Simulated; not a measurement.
# Phonon-limited resistivity of LaSi2Pt2 (P4/nmm), part 2 of 4

Wanted: the electron–phonon coupling λ, α²F(ω) and the phonon-limited resistivity of LaSi2Pt2 (P4/nmm), on meshes from cheap to dear.

DFT PBEsol, scalar-relativistic, plane waves, PAW; PAW set soft_1.

So far. Step 2 (Rough relaxation): The largest force is now 0.031 eV/Å and the largest stress component 0.13 GPa. Step 3 (Relaxation): The largest force is now 0.0021 eV/Å and the largest stress component 0.021 GPa. The relaxed cell has a = 4.272, c = 9.807 Å (conventional setting).

## 4. Relaxing tightly for phonons

Phonons are second derivatives about the minimum, so the remaining forces must be small: the thresholds are tightened.

input.yaml

```yaml
crystal:
  lattice:
    - [4.272046384, 0.0, 0.0]
    - [0.0, 4.272046384, 0.0]
    - [0.0, 0.0, 9.8066073852]
  atoms:
    - { symbol: La, position: [0.0, 0.5, 0.2548856166] }
    - { symbol: La, position: [0.5, 0.0, 0.7451143834] }
    - { symbol: Si, position: [0.0, 0.0, 0.5] }
    - { symbol: Si, position: [0.5, 0.5, 0.5] }
    - { symbol: Si, position: [0.0, 0.5, 0.8702779906] }
    - { symbol: Si, position: [0.5, 0.0, 0.1297220094] }
    - { symbol: Pt, position: [0.0, 0.0, 0.0] }
    - { symbol: Pt, position: [0.5, 0.5, 0.0] }
    - { symbol: Pt, position: [0.0, 0.5, 0.6205016546] }
    - { symbol: Pt, position: [0.5, 0.0, 0.3794983454] }
kpoints:
  mp_grid: { grid: [6, 6, 3] }
hamiltonian:
  xc: pbesol
  pseudopotentials: { kind: paw, paw: { folder: soft_1 }, xc_functional: pbe }
scf:
  occupations: { method: methfessel_paxton, width: 0.2 }
output:
  forces: true
  stress: true
  eigenvalues: true
relax:
  adjacent_minimum: "off"
  f_tol: 0.001
  max_steps: 60
  cell: { stress_tol: 0.01 }
```

Started as:

```console
dft run input.yaml --threads 8 --pin off --max-ram 20480MiB --backend cpu --events-out ev --progress --plain --runs-dir out
```

Numbers of over 12 decimals in the logs are rounded to 6 here.

What it wrote:

```text
[the first part of the log is left out]
  atom   6  Si     0.00000000     0.00000000     0.00033170
  atom   7  Pt    -0.00000000     0.00000000    -0.00000000
  atom   8  Pt     0.00000000     0.00000000     0.00000000
  atom   9  Pt     0.00000000     0.00000000     0.00034429
  atom  10  Pt    -0.00000000     0.00000000    -0.00034429
  max |Σ_I F_I| component: 1.73e-18 eV/Å
--- Stress (GPa, compression-positive) ---
        0.000914       0.000000       0.000000
        0.000000       0.000914      -0.000000
[...]
cell:  # Å, volume = 178.9945 Å³
    - [4.273638, 0, 0.0]
    - [0, 4.273638, 0.0]
    - [0.0, 0.0, 9.800410]
  atoms:
    - { symbol: La, position: [0, 0.5, 0.255185] }
    - { symbol: La, position: [0.5, 0, 0.744815] }
    - { symbol: Si, position: [0, 0, 0.500000] }
    - { symbol: Si, position: [0.5, 0.5, 0.500000] }
    - { symbol: Si, position: [0, 0.5, 0.870403] }
    - { symbol: Si, position: [0.5, 0, 0.129597] }
    - { symbol: Pt, position: [0, 0, 0] }
    - { symbol: Pt, position: [0.5, 0.5, 0] }
    - { symbol: Pt, position: [0, 0.5, 0.620587] }
    - { symbol: Pt, position: [0.5, 0, 0.379413] }
[key lines of the parts left out:]
P = ⅓ Tr σ = -0.0006 GPa (-0.006 kbar)
```

Wall time 16 s (8 threads of Arm Neoverse V1, shared host); peak memory 0.99 GiB; 2 min of CPU time.

Little changed from the start: no atom moved by 0.005 Å and no cell edge by 0.1 %.

This step gave:

| Item | Value |
| --- | --- |
| pressure | -6.07e-4 GPa |

The largest force is now 3.8e-4 eV/Å and the largest stress component 0.0036 GPa, small enough for phonons.

## 5. Lattice stability: q 2×2×1, k 4×4×2

Before any scattering is computed, the phonons show whether the structure is a minimum.

input.yaml

```yaml
crystal:
  lattice:
    - [4.2736381354, 0.0, 0.0]
    - [0.0, 4.2736381354, 0.0]
    - [0.0, 0.0, 9.800409628]
  atoms:
    - { symbol: La, position: [0.0, 0.5, 0.2551848463] }
    - { symbol: La, position: [0.5, 0.0, 0.7448151537] }
    - { symbol: Si, position: [0.0, 0.0, 0.5] }
    - { symbol: Si, position: [0.5, 0.5, 0.5] }
    - { symbol: Si, position: [0.0, 0.5, 0.8704029904] }
    - { symbol: Si, position: [0.5, 0.0, 0.1295970096] }
    - { symbol: Pt, position: [0.0, 0.0, 0.0] }
    - { symbol: Pt, position: [0.5, 0.5, 0.0] }
    - { symbol: Pt, position: [0.0, 0.5, 0.6205868796] }
    - { symbol: Pt, position: [0.5, 0.0, 0.3794131204] }
kpoints:
  mp_grid: { grid: [4, 4, 2] }
hamiltonian:
  xc: pbesol
  pseudopotentials: { kind: paw, paw: { folder: soft_1 }, xc_functional: pbe }
scf:
  occupations: { method: methfessel_paxton, width: 0.2 }
output:
  eigenvalues: true
phonons:
  method: dfpt
  qmesh: [2, 2, 1]
  temperatures: { t_max: 1000, t_step: 50 }
  qpath:
    path:
      - [[0.0, 0.0, 0.0], [0.0, 0.5, 0.0], [0.5, 0.5, 0.0], [0.0, 0.0, 0.0], [0.0, 0.0, 0.5], [0.0, 0.5, 0.5], [0.5, 0.5, 0.5], [0.0, 0.0, 0.5]]
      - [[0.0, 0.5, 0.0], [0.0, 0.5, 0.5]]
      - [[0.5, 0.5, 0.0], [0.5, 0.5, 0.5]]
    npoints: 10
```

What it wrote:

```text
[...]
Crystal: 10 atoms, lattice volume = 178.995 Å³
Basis set: ecut = 420 eV, 3481 PW (Γ), exchange–correlation on 60×60×144 points (8 copies of the dense FFT grid, shifted against one another)
Bands: 66, of which v1, the nominal top of the filled ones, is band 55 counted from 1 (54 counted from 0)
Symmetry: 16 space group operations
k-points: 12 of 32
[...]
SCF iter   1: F=—  HF=-64390.400454 eV  |F-HF|=—  |Δ(HF+E_count)|=         —  Δρ=3.74e-1  dr2=6.13e2  ethr=3.10e-3  ⟨swp⟩=5.9  Hψ=6278  notcnv=0
automatic band count: the SCF goes on with 77 bands, as 66 were too few: the levels above may hold too much charge
[...]
SCF iter   2: F=—  HF=-64371.407898 eV  |F-HF|=—  |Δ(HF+E_count)|=    1.90e1  S|Δr|=    0.00e0  Δρ=1.94e-1  dr2=1.57e2  ethr=3.10e-3  ⟨swp⟩=3.2  Hψ=1987  notcnv=0  defer=33
[...]
SCF iter  18: F=-64362.126316 eV  HF=-64362.126316 eV  |F-HF|=7.28e-12  |Δ(HF+E_count)|=    0.00e0  S|Δr|=    0.00e0  Δρ=3.45e-8  dr2=4.89e-12  ethr=1.00e-12  ⟨swp⟩=13.4  Hψ=5723  notcnv=0
SCF 1 converged in 18 iterations: F = -64362.126316 eV  dr2 = 4.89e-12
[...]
phonons: the bands overlap, so this run is a metal and interpolates without the dipole-dipole term. If the crystal is really an insulator or semiconductor, its LO-TO splitting is missing
NSCF: frozen V_eff on 12 k-points
WARN: eigensolver did not converge (k=11): 1 band(s) unlocked after 20 sweeps at ethr=5.43e-12 eV (storage-precision floor; scheduled 1.00e-12 eV) (lowest unlocked band 76, counted from 0; max residual 2.64e-5 eV among the unlocked bands, 2.64e-5 eV over every band; other slots of this pass that fall short are told together in one closing line; warning suppressed until the next SCF loop or pass starts)
[...]
DFPT response loops at q = (0, 0, 0) (fractional): preconditioner auto → Kerker (q_TF=auto, 2.516 Å⁻¹) (partly filled bands, converged f_vac=0.000); β = 1.00, the filter's whole step (`scf.mixing.beta` (0.50) is not read by the response loops under this deck's `scf.mixing.preconditioner`; to damp them name `kerker` or `kerker_dos`, under which they read `scf.mixing.beta`, and type it under 1.00, their step now; both keys bind the ground state too); Anderson in place of MSR1; while a model of the screening serves, it and β = 1 on shorter waves in the place of filter and β
[...]
SCF converged after 18 iterations
Stability not checked: this state was not tested for a lower state beside it, because cold or Methfessel-Paxton smearing, or corrected tetrahedra, fill the levels in a way that the test cannot read (fill_not_monotonic; see scf.lower_state_search)
Free energy (F): -64362.126316 eV
[...]
Internal energy: -64362.129471 eV  (E = F + TS)
E sigma→0 (E₀):  -64362.127105 eV
Entropy (-TS):   0.003154 eV (0.315 meV/atom)
Fermi energy:    15.674095 eV
[...]
--- Band table (eV; the first three rows and the last of 12) ---
  k-point 0: bands = [... 51 lower, 14.9329, 14.9329, 16.0871, 16.4808, 16.7027, 17.3287, 17.3287, 17.6634, ... 18 higher]
  k-point 1: bands = [... 51 lower, 14.7833, 15.1995, 15.9667, 16.2173, 16.5583, 16.6709, 17.6214, 17.8066, ... 18 higher]
  k-point 2: bands = [... 51 lower, 14.7534, 15.0450, 15.9326, 16.4581, 16.4721, 16.9773, 17.5053, 17.7419, ... 18 higher]
  k-point 11: bands = [... 51 lower, 13.9286, 14.0256, 14.0256, 14.4556, 14.4556, 14.9879, 14.9879, 18.1238, ... 18 higher]
--- Phonons (Γ-DFPT): 10 representative perturbations + reference (Σ response iterations 51) ---
  ASR residual: 1.986e-5 → 0.000e0 eV/Å²; symmetrization residual: 1.264e-5 eV/Å²
  ASR residual per site (eV/Å²): 5.47e-6 5.47e-6 7.54e-6 7.54e-6 7.42e-6 7.42e-6 4.84e-6 4.84e-6 1.99e-5 1.99e-5
  Γ frequencies (cm⁻¹): 0.00 0.00 0.00 71.94 71.94 82.31 83.57 83.57 95.59 95.59 101.61 101.61 117.21 119.86 122.26 122.26 135.09 136.66 268.11 268.11 286.59 286.59 296.90 306.38 306.38 316.84 340.05 340.05 351.42 393.34
--- Phonons (arbitrary-q DFPT): 3 irreducible q on the 2×2×1 mesh ---
  q = [0.0000, 0.0000, 0.0000] (star 1, of the zone-centre solve; hermiticity 1.87e-6, symmetrization 1.42e-12): -0.00 -0.00 0.00 71.94 71.94 82.31 83.57 83.57 95.59 95.59 101.61 101.61 117.21 119.86 122.26 122.26 135.09 136.66 268.11 268.11 286.59 286.59 296.90 306.38 306.38 316.84 340.05 340.05 351.42 393.34
  q = [0.0000, -0.5000, 0.0000] (star 2, 15 solved perturbations in 270 linear systems a pass and spin channel, the states on 18 of 32 k-point pairs; hermiticity 1.90e-6, symmetrization 1.17e-13): 51.22 51.22 69.54 69.54 79.71 79.71 83.06 83.06 89.30 89.30 118.64 118.64 118.72 118.72 128.39 128.39 137.53 137.53 263.96 263.96 276.85 276.85 310.44 310.44 319.31 319.31 328.44 328.44 348.12 348.12
[...]
sum rule: each row above includes the acoustic sum rule's correction from the zone centre's row sums; it moved no ω² by more than (0.27 cm⁻¹)²
  mesh force constants: q→R imaginary residual 1.02e-17; ASR residual 1.986e-5 → 0.000e0 eV/Å²; symmetrization residual 3.553e-15 eV/Å²
  interpolated dispersion: 93 rows × 30 modes
  density of states and harmonic sums: on the 16×16×7 q-mesh, interpolated from the force constants of a 2×2×1 supercell (no non-analytic term)
  largest difference from the sums on the solved wave vectors: F 1.77e-1 eV, S 2.42e-4 and C_V 6.45e-5 eV/K
  zero-point energy: 0.338252 eV/cell   skipped modes (ω ≤ 0): 3   left out of the sums: 5.58e-5 of the cell's modes: C_V's classical limit lies that fraction below 3 k_B per atom; for a crystal, a wire or a layer, F and S can be off by more, and a phonons.interpolated_qmesh denser along its periods is the remedy for the sampling
```

Elapsed: 2.8 min, on 8 threads; peak memory 4.6 GiB; 20 min of CPU time.

This step gave:

- zero point energy: 0.3383 eV/cell
- share of imaginary modes in the plain interpolation between solved wavevectors: 0
- highest frequency, solved or plainly interpolated: 397.1 cm⁻¹
- Debye temperature (second moment): 391 K

Solved on the 2×2×1 mesh alone; all other wavevectors are interpolated, and an axis with one point has no dispersion of its own. The phonon branches at the labelled points (cm⁻¹):

| point | branch 1 | branch 2 | branch 3 | branch 4 | branch 27 | branch 28 | branch 29 | branch 30 |
| --- | --- | --- | --- | --- | --- | --- | --- | --- |
| Γ | 0 | 0 | 0 | 72 | 340 | 340 | 351 | 393 |
| X | 51 | 51 | 70 | 70 | 328 | 328 | 348 | 348 |
| M | 73 | 73 | 74 | 74 | 319 | 319 | 339 | 339 |
| Γ | 0 | 0 | 0 | 72 | 340 | 340 | 351 | 393 |
| Z | 45 | 45 | 46 | 46 | 340 | 340 | 340 | 397 |
| R | 55 | 55 | 68 | 68 | 329 | 329 | 348 | 348 |
| A | 74 | 74 | 80 | 80 | 319 | 319 | 339 | 339 |
| Z | 45 | 45 | 46 | 46 | 340 | 340 | 340 | 397 |
| jump to X | 51 | 51 | 70 | 70 | 328 | 328 | 348 | 348 |
| R | 55 | 55 | 68 | 68 | 329 | 329 | 348 | 348 |
| jump to M | 73 | 73 | 74 | 74 | 319 | 319 | 339 | 339 |
| A | 74 | 74 | 80 | 80 | 319 | 319 | 339 | 339 |

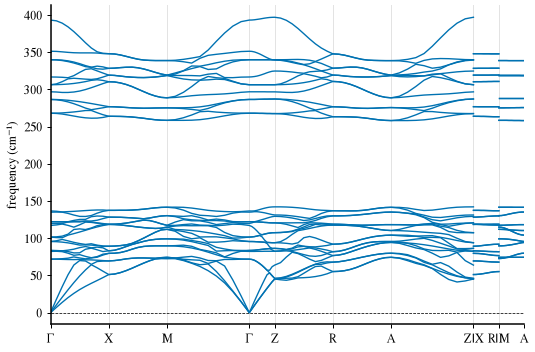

Phonon branches along the path.

Among the solved wavevectors the lowest mode, translations apart, is 51.2 cm⁻¹, so these are real on this k mesh.

## 6. Electron–phonon run: q 2×2×1, k 4×4×2, scattering 8×8×8

A first run on coarse meshes.

input.yaml, as its differences from that of step 5:

```diff
@@ -35 +35,6 @@
     npoints: 10
+  electrical_resistivity:
+    mesh: [8, 8, 8]
+    temperatures: [20.0, 50.0, 80.0, 100.0, 150.0, 200.0, 273.0, 300.0, 400.0, 500.0, 600.0, 800.0]
+  superconductivity: { mesh: [8, 8, 8], eliashberg_equations: false }
+  electron_occupations: "off"
```

What it wrote:

```text
[...]
Crystal: 10 atoms, lattice volume = 178.995 Å³
Basis set: ecut = 420 eV, 3481 PW (Γ), exchange–correlation on 60×60×144 points (8 copies of the dense FFT grid, shifted against one another)
Bands: 66, of which v1, the nominal top of the filled ones, is band 55 counted from 1 (54 counted from 0)
Symmetry: 16 space group operations
k-points: 12 of 32
[...]
SCF iter   1: F=—  HF=-64390.400454 eV  |F-HF|=—  |Δ(HF+E_count)|=         —  Δρ=3.74e-1  dr2=6.13e2  ethr=3.10e-3  ⟨swp⟩=5.9  Hψ=6278  notcnv=0
[...]
SCF iter  18: F=-64362.126316 eV  HF=-64362.126316 eV  |F-HF|=7.28e-12  |Δ(HF+E_count)|=    0.00e0  S|Δr|=    0.00e0  Δρ=3.45e-8  dr2=4.89e-12  ethr=1.00e-12  ⟨swp⟩=13.4  Hψ=5723  notcnv=0
SCF 1 converged in 18 iterations: F = -64362.126316 eV  dr2 = 4.89e-12
[...]
Bands: 77, of which v1, the nominal top of the filled ones, is band 55 counted from 1 (54 counted from 0)
SCF iter   1: F=—  HF=-64390.400454 eV  |F-HF|=—  |Δ(HF+E_count)|=         —  Δρ=3.74e-1  dr2=6.13e2  ethr=3.10e-3  ⟨swp⟩=5.9  Hψ=3562  notcnv=0
[...]
SCF iter  18: F=-64362.126316 eV  HF=-64362.126316 eV  |F-HF|=7.28e-12  |Δ(HF+E_count)|=    0.00e0  S|Δr|=    0.00e0  Δρ=3.46e-8  dr2=4.93e-12  ethr=1.00e-12  ⟨swp⟩=3.0  Hψ=2282  notcnv=0
SCF 2 converged in 18 iterations: F = -64362.126316 eV  dr2 = 4.93e-12
[...]
SCF converged after 18 iterations
[...]
Free energy (F): -64362.126316 eV
[...]
Internal energy: -64362.129471 eV  (E = F + TS)
E sigma→0 (E₀):  -64362.127105 eV
Entropy (-TS):   0.003154 eV (0.315 meV/atom)
Fermi energy:    15.674095 eV
[...]
--- Band table (eV; the first three rows and the last of 12) ---
  k-point 0: bands = [... 51 lower, 14.9329, 14.9329, 16.0871, 16.4808, 16.7027, 17.3287, 17.3287, 17.6634, ... 18 higher]
  k-point 1: bands = [... 51 lower, 14.7833, 15.1995, 15.9667, 16.2173, 16.5583, 16.6709, 17.6214, 17.8066, ... 18 higher]
  k-point 2: bands = [... 51 lower, 14.7534, 15.0450, 15.9326, 16.4581, 16.4721, 16.9773, 17.5053, 17.7419, ... 18 higher]
  k-point 11: bands = [... 51 lower, 13.9286, 14.0256, 14.0256, 14.4556, 14.4556, 14.9879, 14.9879, 18.1238, ... 18 higher]
[...]
ASR residual: 3.036e-5 → 0.000e0 eV/Å²; symmetrization residual: 4.029e-7 eV/Å²
[...]
--- Phonons (arbitrary-q DFPT): 3 irreducible q on the 2×2×1 mesh ---
[...]
interpolated dispersion: 93 rows × 30 modes
[...]
--- Electrical resistivity: potentials and phonons of a 2×2×1 supercell ---
  scattering by harmonic phonons alone, with no dipole-dipole term; scattering by other electrons, impurities, surfaces and spin disorder is left out, and so is spin–orbit coupling
  the resistivity is that of a variational response, whose dependence on the energy is improved iteratively
  at the Fermi level of each mesh (of a tensor a third of its trace):
           mesh   spin    states/(eV spin)  plasma energy (eV)         λ      λ_tr    ħω_log (meV)
          8×8×8                     2.7937              4.5976    0.6285    0.7059          13.185
          4×4×4                     2.3852              4.7522    0.5449    0.6213          12.919
  resistivity on the deck's mesh, µΩ·cm:
     T (K)       trace/3  mesh converged            xx            yy            zz    lowest order   relaxation time
     20.00     1.7674e-1              no     1.1508e-1     1.1508e-1     3.0007e-1       3.6876e-1         1.8396e-1
     50.00      3.3473e0              no      2.1971e0      2.1971e0      5.6476e0        4.2123e0          3.2674e0
     80.00      8.0589e0              no      5.1992e0      5.1992e0      1.3778e1        9.1949e0          7.8019e0
    100.00      1.1448e1              no      7.3227e0      7.3227e0      1.9700e1        1.2736e1          1.1071e1
    150.00      2.0309e1              no      1.2807e1      1.2807e1      3.5312e1        2.1883e1          1.9637e1
    200.00      2.9216e1              no      1.8274e1      1.8274e1      5.1098e1        3.1049e1          2.8259e1
    273.00      4.1960e1              no      2.6054e1      2.6054e1      7.3772e1        4.4230e1          4.0599e1
    300.00      4.6599e1              no      2.8875e1      2.8875e1      8.2046e1        4.9047e1          4.5089e1
    400.00      6.3514e1              no      3.9114e1      3.9114e1      1.1231e2        6.6688e1          6.1455e1
    500.00      8.0120e1              no      4.9080e1      4.9080e1      1.4220e2        8.4106e1          7.7515e1
    600.00      9.6500e1              no      5.8815e1      5.8815e1      1.7187e2        1.0138e2          9.3347e1
    800.00      1.2871e2              no      7.7645e1      7.7645e1      2.3083e2        1.3565e2          1.2447e2
  mean free path at 20 K (of a tensor a third of its trace): 1200 nm by what each carries, 875 by the Fermi surface alone
  Hall coefficient in a weak field at 20 K (a third of the trace): -2.096e-11 m³/C (how far it moves between the two finest meshes is not known); by each state's relaxation time: -2.117e-11 m³/C; by a constant relaxation time: -1.231e-11 m³/C
[...]
the resistivity times a path that all electrons share, by the Fermi surface of the deck's mesh alone (a third of the trace): 1.596e-15 Ω·m²
  not converged in the mesh (λ; λ_tr; the resistivity at 20 K by 42.97 %; the resistivity at 50 K by 40.63 %; the resistivity at 80 K by 39.99 %; the resistivity at 100 K by 39.75 %; the resistivity at 150 K by 39.40 %; the resistivity at 200 K by 39.29 %; the resistivity at 273 K by 39.30 %; the resistivity at 300 K by 39.31 %; the resistivity at 400 K by 39.35 %; the resistivity at 500 K by 39.34 %; the resistivity [...]
  vibrations of 4 cells: unjudged by the run; compare a larger repeat
  the changes of the potential over all sites missed a rigid shift's by 0.00 % (the site terms' by 0.03 %)
  between the force constants' wavevectors the phonons are obtained by Fourier interpolation alone: phonons.electron_occupations is off
--- Superconductivity: potentials and phonons of a 2×2×1 supercell ---
  pairing by harmonic phonons, in the closed forms alone; spin fluctuations are left out, and so is spin–orbit coupling
           mesh         λ    ħω_log (meV)  μ* declared at (meV)
          8×8×8    0.6285          13.185               19.735
          4×4×4    0.5449          12.919               19.441
  λ by the species' shares of the modes' patterns: La 0.0977, Si 0.1578, Pt 0.3730
  transition temperature on the deck's mesh (K), isotropic and anisotropic, restricted to the Fermi surface (FSR) and over the full bandwidth (FBW), and the last with the density of states resolved in a narrower window:
        μ*   McMillan   Allen–Dynes      iso. FSR      iso. FBW    aniso. FSR    aniso. FBW  narrow window
      0.08      4.827         5.019             -             -             -             -              -
      0.10      4.008         4.152             -             -             -             -              -
      0.12      3.254         3.360             -             -             -             -              -
      0.13      2.904         2.995             -             -             -             -              -
      0.14      2.573         2.650             -             -             -             -              -
      0.16      1.970         2.024             -             -             -             -              -
      0.20      1.017         1.041             -             -             -             -              -
  not judged without the Eliashberg equations: between neighbouring meshes, the two finest first, λ moves by 13.29 %
  vibrations of 4 cells: unjudged by the run; compare a larger repeat
[...]
```

Wall time 5.9 min (8 threads); peak memory 4.6 GiB; 40 min of CPU time.

Numbers from this step:

```
resistivity at 300 K                 : 46.6 μΩ cm, mean of the axes
coupling constant λ                  : 0.6285
density of states at the Fermi level : 2.794 states/eV a spin and cell
log mean phonon energy ħω_log        : 13.18 meV
transport coupling constant λ_tr     : 0.7683, 0.7683, 0.5811 (xx, yy, zz)
Drude plasma energy                  : 5.259, 5.259, 2.846 eV (xx, yy, zz)
resistivity times mean free path     : 9.599, 9.599, 28.68 × 10⁻¹⁶ Ω m² (xx, yy, zz)
second-moment phonon energy ħω₂      : 19.73 meV
```

Resistivity, by row:

| T (K) | ρ_xx (μΩ cm) | ρ_yy | ρ_zz | ρ by Ziman's lowest order, mean | ρ by relaxation times, mean | within 2 % of the coarser mesh |
| --- | --- | --- | --- | --- | --- | --- |
| 20 | 0.1151 | 0.1151 | 0.3001 | 0.3688 | 0.184 | no |
| 50 | 2.197 | 2.197 | 5.648 | 4.212 | 3.267 | no |
| 80 | 5.199 | 5.199 | 13.78 | 9.195 | 7.802 | no |
| 100 | 7.323 | 7.323 | 19.7 | 12.74 | 11.07 | no |
| 150 | 12.81 | 12.81 | 35.31 | 21.88 | 19.64 | no |
| 200 | 18.27 | 18.27 | 51.1 | 31.05 | 28.26 | no |
| 273 | 26.05 | 26.05 | 73.77 | 44.23 | 40.6 | no |
| 300 | 28.88 | 28.88 | 82.05 | 49.05 | 45.09 | no |
| 400 | 39.11 | 39.11 | 112.3 | 66.69 | 61.45 | no |
| 500 | 49.08 | 49.08 | 142.2 | 84.11 | 77.51 | no |
| 600 | 58.81 | 58.81 | 171.9 | 101.4 | 93.35 | no |
| 800 | 77.65 | 77.65 | 230.8 | 135.6 | 124.5 | no |

Some states were left unconverged by the eigensolver. By its own test the run is not converged in the mesh. λ = 0.628 and 46.6 μΩ cm at 300 K. The run's own test puts 39 % between its two finest meshes on the component of the resistivity at 300 K that moves most, so it is not converged. By the run's own test λ moves by 13 % between its two finest scattering meshes.

(Continued in part 3 of 4.)

[Logs are printed without paths, hosts, clocks, repeated set-up lines and the standing remarks that a program may print on its own settings, such as how far it seeks lower states.]

[Hosts, paths, dates, database ids (printed as entryN), source tags and the programs' standing remarks are cut or masked in the printed files.]
